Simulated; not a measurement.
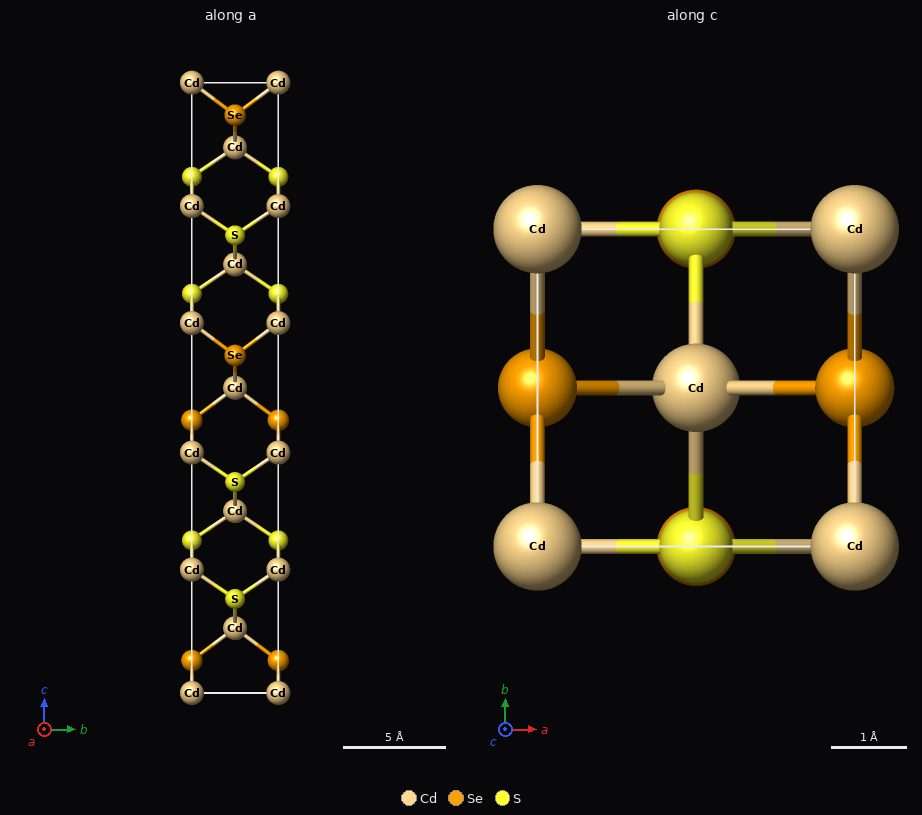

The figure gives a ball-and-stick picture of the atoms, viewed along the a axis and along the c axis. Lines trace the edges of the conventional unit cell.

Cd5Se2S3, space group I-4m2 (No. 119), a = 4.27 Å, b = 4.27 Å, c = 30.14 Å, α = 90.00°, β = 90.00°, γ = 90.00°.

Computed with DFT PBE, scalar-relativistic, plane waves, PAW. Settings: plane waves up to 420 eV, k-points about 0.21 Å⁻¹ apart, no spin polarisation.

> What is the electronic character?

A semiconductor at this level, with a gap of 0.74 eV on the k-mesh (the true edges may lie between mesh points, so the gap can be somewhat smaller).

The model was built from a structure type filled with these elements by a generator (whether the compound takes this form wasn't checked). This is the structure after a relaxation with the program, DFT PBE, scalar-relativistic, plane waves, PAW.

The PBE cell relaxation behind this (10 atoms in its input) took 8.3 min of wall time on 4 threads of Intel Xeon at 2.5 GHz (Skylake/Cascade Lake), with a peak memory of 2 GiB. The host was shared with other jobs. The program was a development build.
